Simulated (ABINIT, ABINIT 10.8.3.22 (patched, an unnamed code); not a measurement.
**KF (Pm-3m): bands and cutoff in G0W0 with ABINIT**

Aim: raise bands and screening cutoff together for KF (Pm-3m) and follow gap and time.

Method: LDA and many-body steps on it, plane waves, in ABINIT 10.8.3.22 (patched build).

### 1. The starting structure

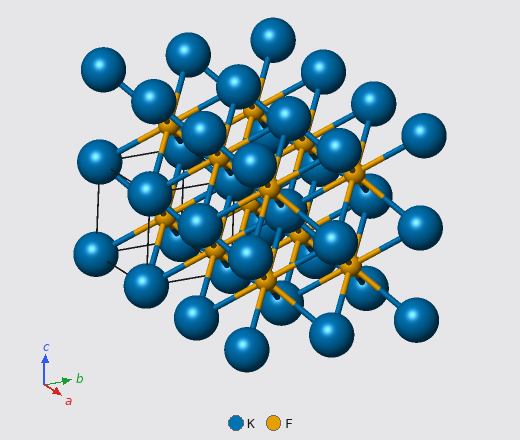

The cell as given, slightly off an axis (potassium blue, fluorine orange). 3×2×2 cells are drawn. Some periodic images of atoms are drawn too.

As a file:

```cif
data_structure
_symmetry_space_group_name_H-M 'Pm-3m'
_symmetry_Int_Tables_number 221
_cell_length_a 3.2590
_cell_length_b 3.2590
_cell_length_c 3.2590
_cell_angle_alpha 90.000
_cell_angle_beta 90.000
_cell_angle_gamma 90.000
_cell_volume 34.61
loop_
_atom_site_label
_atom_site_type_symbol
_atom_site_symmetry_multiplicity
_atom_site_Wyckoff_symbol
_atom_site_fract_x
_atom_site_fract_y
_atom_site_fract_z
_atom_site_occupancy
K1 K 1 a 0.00000 0.00000 0.00000 1
F1 F 1 b 0.50000 0.50000 0.50000 1
```

The cell and positions are those that the Materials Project relaxed with its own functionals (PBE, PBE+U or r2SCAN), kept fixed. This is not the form that KF usually takes at ambient conditions.

### 2. Empty states on the mesh, 4×4×4 mesh, 94 bands

This step: ABINIT 10.8.3.22 (patched build); DFT, LDA, plane waves, norm-conserving pseudopotentials.

The sums over transitions need many empty states on a uniform mesh; this step solves for them.

File run.abi:

```
acell 3*1.0 Angstrom
rprim 
  3.258955000000 0.000000000000 0.000000000000
  0.000000000000 3.258955000000 0.000000000000
  0.000000000000 0.000000000000 3.258955000000
ntypat 2
znucl 19 9
natom 2
typat 1 2
xred 
  0.000000000000 0.000000000000 0.000000000000
  0.500000000000 0.500000000000 0.500000000000
pp_dirpath "pseudos"
pseudos "K.upf, F.upf"
ecut 36
ngkpt 4 4 4
nshiftk 1
shiftk 0 0 0
kptopt 1
chksymbreak 0
iscf -2
irdden 1
istwfk *1
nband 94
nbdbuf 8
tolwfr 1e-09
nstep 60
prtvol 0
indata_prefix "in"
outdata_prefix "out"
tmpdata_prefix "tmp"
```

Started as:

```sh
abinit run.abi > log
```

Numbers of over 12 decimals in the logs are rounded to 6 here.

The program printed:

```text
.Version 10.8.3.22 of ABINIT. v10.8.2 released Aug 2026.

 Symmetries : space group Pm -3 m (#221); Bravais cP (primitive cubic)
[... echo of the input left out ...]
== DATASET  1 ==================================================================
-   mpi_nproc: 1, omp_nthreads: -1 (-1 if OMP is not activated)

--- !DatasetInfo
iteration_state: {dtset: 1, }
dimensions: {natom: 2, nkpt: 10, mband: 94, nsppol: 1, nspinor: 1, nspden: 1, mpw: 2469, }
cutoff_energies: {ecut:  36.0, pawecutdg:  -1.0, }
[...]
2.94111    2.99681    2.99681    2.99681    3.00019    3.00019    3.00019    3.03361
   3.03361    3.30868    3.30868    3.31817    3.31817    3.31817    3.37870    3.37870
   3.37870    3.79132    3.79133    3.79487    3.80459    3.80459
 prteigrs : prtvol=0 or 1, do not print more k-points.

== END DATASET(S) ==============================================================
================================================================================

 -outvars: echo values of variables after computation  --------
            nband          94
             nkpt          10
          spgroup         221
 [... the other variables as echoed above ...]

 Calculation completed.
```

Wall time 35 s (1 MPI rank of Arm Neoverse V2, shared host); peak memory 0.09 GiB.

This step gave:

```
gap                                                           : 5.937 eV
k of the valence top                                          : 0.5, 0.5, 0
k of the conduction bottom                                    : 0, 0, 0
least direct gap                                              : 5.988 eV
k points computed                                             : 10
lowest point of the top converged band, above the valence top : 89.5241 eV
```

On this mesh the gap is 5.937 eV.

The density comes from a self-consistent run that is not shown.

### 3. Screening, 4×4×4 mesh, 17 bands, screening to 62.6 eV

The RPA dielectric matrix is built and inverted for each q.

This step: RPA screening on LDA, plane waves, norm-conserving pseudopotentials.

run.abi: that of step 2 with these lines changed.

```diff
@@ -20,10 +20,11 @@
 chksymbreak 0
-iscf -2
-irdden 1
 istwfk *1
-nband 94
-nbdbuf 8
-tolwfr 1e-09
-nstep 60
-prtvol 0
+occopt 1
+irdwfk 1
+optdriver 3
+nband 17
+ecuteps 2.3
+inclvkb 2
+awtr 1
+symchi 1
 indata_prefix "in"
```

Started as:

```sh
abinit run.abi > log
```

The program printed:

```text
.Version 10.8.3.22 of ABINIT. v10.8.2 released Aug 2026.

 Symmetries : space group Pm -3 m (#221); Bravais cP (primitive cubic)
[... echo of the input left out ...]
== DATASET  1 ==================================================================
-   mpi_nproc: 1, omp_nthreads: -1 (-1 if OMP is not activated)

--- !DatasetInfo
iteration_state: {dtset: 1, }
dimensions: {natom: 2, nkpt: 10, mband: 17, nsppol: 1, nspinor: 1, nspden: 1, mpw: 2469, }
cutoff_energies: {ecut:  36.0, pawecutdg:  -1.0, }
electrons: {nelect:   1.60000000E+01, charge:   0.00000000E+00, occopt:   1.00000000E+00, tsmear:   1.00000000E-02, }

 SCREENING: Calculation of the susceptibility and dielectric matrices

 Based on a program developped by R.W. Godby, V. Olevano, G. Onida, and L. Reining.
 Incorporated in ABINIT by V. Olevano, G.-M. Rignanese, and M. Torrent.
.Using double precision arithmetic ; gwpc =  8

[... cell and pseudopotentials left out ...]
--------------------------------------------------------------------------------

 ==== K-mesh for the wavefunctions ====
 Number of points in the irreducible wedge :    10
[... list of points left out ...]
 Together with 48 symmetry operations and time-reversal symmetry
 yields    64 points in the full Brillouin Zone.

 ==== Q-mesh for the screening function ====
 Number of points in the irreducible wedge :    10
[... list of points left out ...]
 Together with 48 symmetry operations and time-reversal symmetry
 yields    64 points in the full Brillouin Zone.

 setmesh: FFT mesh size selected  =    24x   24x   24
          total number of points  =        13824

 vcoul_init : cutoff-mode = AUXILIARY_FUNCTION
 q-points for optical limit:   1
     1)      0.000010    0.000020    0.000030

- screening: taking advantage of time-reversal symmetry
- Maximum band index for partially occupied states nbvw = 8
- Remaining bands to be divided among processors   nbcw = 9
- Number of bands treated by each node ~9

 Number of electrons calculated from density =   16.0000; Expected =   16.0000
 average of density, n =  0.068500
 r_s =    1.5161
 omega_plasma =   25.2464 [eV]

 calculating chi0 at frequencies [eV] :
  1    0.000000E+00    0.000000E+00
  2    0.000000E+00    2.524642E+01

--------------------------------------------------------------------------------
  q-point number  1        q = ( 0.000000, 0.000000, 0.000000) [r.l.u.]
--------------------------------------------------------------------------------
[... chi0 elements left out ...]
 For q-point:  0.000010 0.000020 0.000030
  dielectric constant =   2.0387
  dielectric constant without local fields =   2.1983

  Average fulfillment of the sum rule on Im[epsilon] for q-point    1 :     19.86  [%]
[... wings left out ...]
  q-point number  2        q = ( 0.250000, 0.000000, 0.000000) [r.l.u.]
--------------------------------------------------------------------------------
[... chi0 elements left out ...]
  Average fulfillment of the sum rule on Im[epsilon] for q-point    2 :     41.13  [%]

 [... 8 further q-points ...]
```

Elapsed: 4.5 s, on 1 MPI rank; peak memory 0.13 GiB.

Numbers from this step:

```yaml
eps_infinity_with_local_fields_on_this_mesh_along_the_program_s_q_direction: 2.039
the_same_without_local_fields: 2.198
plasma_frequency: 25.25 eV
plane_waves_in_the_screening_matrix: 33
```

Local fields lower ε∞ by 7 %. On a Γ-centred mesh this coarse the value itself is usually too large, while a short band sum pulls it down.

### 4. 17 bands, 62.6 eV

The self-energy is evaluated for the states that the input lists, and the levels follow from it, in one-shot runs by the linearised quasiparticle equation.

This step: G0W0 on LDA, plane waves, norm-conserving pseudopotentials.

run.abi: that of step 3 with these lines changed.

```diff
@@ -23,8 +23,17 @@
 irdwfk 1
-optdriver 3
+optdriver 4
 nband 17
+gwcalctyp 0
+ecutsigx 36
+symsigma 1
+nkptgw 2
+kptgw 
+  0.5000000000 0.5000000000 0.0000000000
+  0.0000000000 0.0000000000 0.0000000000
+bdgw 
+  6 10
+  6 11
 ecuteps 2.3
-inclvkb 2
-awtr 1
-symchi 1
+irdscr 1
+ppmodel 1
 indata_prefix "in"
```

Started as:

```sh
abinit run.abi > log
```

The program printed:

```text
.Version 10.8.3.22 of ABINIT. v10.8.2 released Aug 2026.

 Symmetries : space group Pm -3 m (#221); Bravais cP (primitive cubic)
[... echo of the input left out ...]
== DATASET  1 ==================================================================
-   mpi_nproc: 1, omp_nthreads: -1 (-1 if OMP is not activated)

--- !DatasetInfo
iteration_state: {dtset: 1, }
dimensions: {natom: 2, nkpt: 10, mband: 17, nsppol: 1, nspinor: 1, nspden: 1, mpw: 2469, }
cutoff_energies: {ecut:  36.0, pawecutdg:  -1.0, }
electrons: {nelect:   1.60000000E+01, charge:   0.00000000E+00, occopt:   1.00000000E+00, tsmear:   1.00000000E-02, }

 SIGMA: Calculation of the GW corrections

 Based on a program developped by R.W. Godby, V. Olevano, G. Onida, and L. Reining.
 Incorporated in ABINIT by V. Olevano, G.-M. Rignanese, and M. Torrent.
.Using double precision arithmetic ; gwpc =  8

[... cell and pseudopotentials left out ...]
--------------------------------------------------------------------------------

 ==== K-mesh for the wavefunctions ====
 Number of points in the irreducible wedge :    10
[... list of points left out ...]
 Together with 48 symmetry operations and time-reversal symmetry
 yields    64 points in the full Brillouin Zone.

 ==== Q-mesh for screening function ====
 Number of points in the irreducible wedge :    10
[... list of points left out ...]
 Together with 48 symmetry operations and time-reversal symmetry
 yields    64 points in the full Brillouin Zone.

 vcoul_init : cutoff-mode = AUXILIARY_FUNCTION
 q-points for optical limit:   1
     1)      0.000010    0.000020    0.000030
 setmesh: FFT mesh size selected  =    36x   36x   36
          total number of points  =        46656

 Number of electrons calculated from density =   16.0000; Expected =   16.0000
 average of density, n =  0.068500
 r_s =    1.5161
 omega_plasma =   25.2464 [eV]

 === KS Band Gaps ===
  >>>> For spin  1
   Minimum direct gap =   5.9874 [eV], located at k-point      :   0.0000  0.0000  0.0000
   Fundamental gap    =   5.9367 [eV], Top of valence bands at :   0.5000  0.5000  0.0000
                                       Bottom of conduction at :   0.0000  0.0000  0.0000
 SIGMA fundamental parameters:
 PLASMON POLE MODEL  1
 number of plane-waves for SigmaX                 2469
 number of plane-waves for SigmaC and W             33
 number of plane-waves for wavefunctions          2469
 number of bands                                    17
 number of independent spin polarizations            1
 number of spinorial components                      1
 number of k-points in IBZ                          10
 number of q-points in IBZ                          10
 number of symmetry operations                      48
 number of k-points in BZ                           64
 number of q-points in BZ                           64
 number of frequencies for dSigma/dE                 9
 frequency step for dSigma/dE [eV]                0.25
 number of omega for Sigma on real axis              0
 max omega for Sigma on real axis  [eV]           0.00
 zcut for avoiding poles [eV]                     0.10

 EPSILON^-1 parameters (SCR file):
 dimension of the eps^-1 matrix on file             33
 dimension of the eps^-1 matrix used                33
 number of plane-waves for wavefunctions          2469
 number of bands                                    17
 number of q-points in IBZ                          10
 number of frequencies                               2
 number of real frequencies                          1
 number of imag frequencies                          1

 matrix elements of self-energy operator (all in [eV])

 Perturbative Calculation

--- !SelfEnergy_ee
iteration_state: {dtset: 1, }
kpoint     : [   0.500,    0.500,    0.000, ]
spin       : 1
KS_gap     :    8.292
QP_gap     :   14.117
Delta_QP_KS:    5.825
data: !SigmaeeData |
     Band     E0 <VxcDFT>   SigX SigC(E0)      Z dSigC/dE  Sig(E)    E-E0       E
        6   0.146 -20.671 -28.402   4.632   0.810  -0.235 -23.181  -2.510  -2.364
        7   0.146 -20.671 -28.402   4.632   0.810  -0.235 -23.181  -2.510  -2.364
        8   0.768 -21.873 -29.688   4.797   0.808  -0.238 -24.311  -2.438  -1.670
        9   9.060 -11.169  -5.336  -2.065   0.898  -0.113  -7.783   3.387  12.447
       10   9.526 -10.662  -4.631  -2.207   0.897  -0.115  -7.233   3.430  12.956

--- !SelfEnergy_ee
iteration_state: {dtset: 1, }
kpoint     : [   0.000,    0.000,    0.000, ]
spin       : 1
KS_gap     :    5.987
QP_gap     :   10.842
Delta_QP_KS:    4.855
data: !SigmaeeData |
     Band     E0 <VxcDFT>   SigX SigC(E0)      Z dSigC/dE  Sig(E)    E-E0       E
        6   0.717 -21.747 -29.513   4.756   0.809  -0.237 -24.181  -2.434  -1.717
        7   0.717 -21.747 -29.513   4.756   0.809  -0.237 -24.181  -2.434  -1.717
        8   0.717 -21.747 -29.513   4.756   0.809  -0.237 -24.181  -2.434  -1.717
        9   6.705 -10.046  -4.987  -2.363   0.898  -0.114  -7.626   2.420   9.125
       10   8.882 -10.760  -4.750  -2.102   0.898  -0.114  -7.252   3.508  12.390
       11   8.882 -10.760  -4.750  -2.102   0.898  -0.114  -7.252   3.508  12.390

== END DATASET(S) ==============================================================
================================================================================

 -outvars: echo values of variables after computation  --------
           etotal      0.0000000000E+00
            nband          17
             nkpt          10
          spgroup         221
 [... the other variables as echoed above ...]

 Calculation completed.
```

Wall time 2.6 s (1 MPI rank); peak memory 0.15 GiB.

This step gave:

- G0W0 gap on the points computed: 10.79 eV
- starting gap on the mesh: 5.937 eV
- k of the valence top: 0.5, 0.5, 0
- k of the conduction bottom: 0, 0, 0
- Z at the valence top: 0.808
- Z at the conduction bottom: 0.898
- least direct G0W0 gap on the computed points: 10.84 eV

The gap on the mesh goes from 5.94 eV to 10.79 eV, a correction of +4.86 eV.

### 5. Screening, 4×4×4 mesh, 40 bands, screening to 114.3 eV

This step: RPA screening on LDA, plane waves, norm-conserving pseudopotentials.

run.abi: that of step 4 with these lines changed.

```diff
@@ -23,17 +23,8 @@
 irdwfk 1
-optdriver 4
-nband 17
-gwcalctyp 0
-ecutsigx 36
-symsigma 1
-nkptgw 2
-kptgw 
-  0.5000000000 0.5000000000 0.0000000000
-  0.0000000000 0.0000000000 0.0000000000
-bdgw 
-  6 10
-  6 11
-ecuteps 2.3
-irdscr 1
-ppmodel 1
+optdriver 3
+nband 40
+ecuteps 4.2
+inclvkb 2
+awtr 1
+symchi 1
 indata_prefix "in"
```

Started as:

```sh
abinit run.abi > log
```

The program printed:

```text
.Version 10.8.3.22 of ABINIT. v10.8.2 released Aug 2026.

 Symmetries : space group Pm -3 m (#221); Bravais cP (primitive cubic)
[... echo of the input left out ...]
== DATASET  1 ==================================================================
-   mpi_nproc: 1, omp_nthreads: -1 (-1 if OMP is not activated)

--- !DatasetInfo
iteration_state: {dtset: 1, }
dimensions: {natom: 2, nkpt: 10, mband: 40, nsppol: 1, nspinor: 1, nspden: 1, mpw: 2469, }
cutoff_energies: {ecut:  36.0, pawecutdg:  -1.0, }
electrons: {nelect:   1.60000000E+01, charge:   0.00000000E+00, occopt:   1.00000000E+00, tsmear:   1.00000000E-02, }

 SCREENING: Calculation of the susceptibility and dielectric matrices

 Based on a program developped by R.W. Godby, V. Olevano, G. Onida, and L. Reining.
 Incorporated in ABINIT by V. Olevano, G.-M. Rignanese, and M. Torrent.
.Using double precision arithmetic ; gwpc =  8

[... cell and pseudopotentials left out ...]
--------------------------------------------------------------------------------

 ==== K-mesh for the wavefunctions ====
 Number of points in the irreducible wedge :    10
[... list of points left out ...]
 Together with 48 symmetry operations and time-reversal symmetry
 yields    64 points in the full Brillouin Zone.

 ==== Q-mesh for the screening function ====
 Number of points in the irreducible wedge :    10
[... list of points left out ...]
 Together with 48 symmetry operations and time-reversal symmetry
 yields    64 points in the full Brillouin Zone.

 setmesh: FFT mesh size selected  =    24x   24x   24
          total number of points  =        13824

 vcoul_init : cutoff-mode = AUXILIARY_FUNCTION
 q-points for optical limit:   1
     1)      0.000010    0.000020    0.000030

- screening: taking advantage of time-reversal symmetry
- Maximum band index for partially occupied states nbvw = 8
- Remaining bands to be divided among processors   nbcw = 32
- Number of bands treated by each node ~32

 Number of electrons calculated from density =   16.0000; Expected =   16.0000
 average of density, n =  0.068500
 r_s =    1.5161
 omega_plasma =   25.2464 [eV]

 calculating chi0 at frequencies [eV] :
  1    0.000000E+00    0.000000E+00
  2    0.000000E+00    2.524642E+01

--------------------------------------------------------------------------------
  q-point number  1        q = ( 0.000000, 0.000000, 0.000000) [r.l.u.]
--------------------------------------------------------------------------------
[... chi0 elements left out ...]
 For q-point:  0.000010 0.000020 0.000030
  dielectric constant =   2.0999
  dielectric constant without local fields =   2.2995

  Average fulfillment of the sum rule on Im[epsilon] for q-point    1 :     42.84  [%]
[... wings left out ...]
  q-point number  2        q = ( 0.250000, 0.000000, 0.000000) [r.l.u.]
--------------------------------------------------------------------------------
[... chi0 elements left out ...]
  Average fulfillment of the sum rule on Im[epsilon] for q-point    2 :     59.36  [%]

 [... 8 further q-points ...]
```

Wall time 13 s (1 MPI rank); peak memory 0.17 GiB.

This step gave:

```yaml
eps_infinity_with_local_fields_on_this_mesh_along_the_program_s_q_direction: 2.100
the_same_without_local_fields: 2.300
plasma_frequency: 25.25 eV
plane_waves_in_the_screening_matrix: 93
```

(Part 1 of 2 ends here.)

[Paths, hosts, dates, memory and timing lines, banners, echoed tables and standing remarks are left out of the program output.]

[Logs are printed without paths, hosts, clocks, repeated set-up lines and the standing remarks that a program may print on its own settings, such as how far it seeks lower states.]

[Runs of the session that timed out or met a known fault of the program may be left out.]

[Hosts, paths, dates, database ids (printed as entryN), source tags and the programs' standing remarks are cut or masked in the printed files.]

[G0W0 gaps are taken among the corrected bands and points alone; a level outside them can change the order at an edge.]

[Where the unnamed code stands beside ABINIT at settings called matched, ABINIT's density can come from a denser mesh and the files from another edition; pairs whose starting gaps differed by over 0.03 eV were left out, so agreement reads better than it is.]
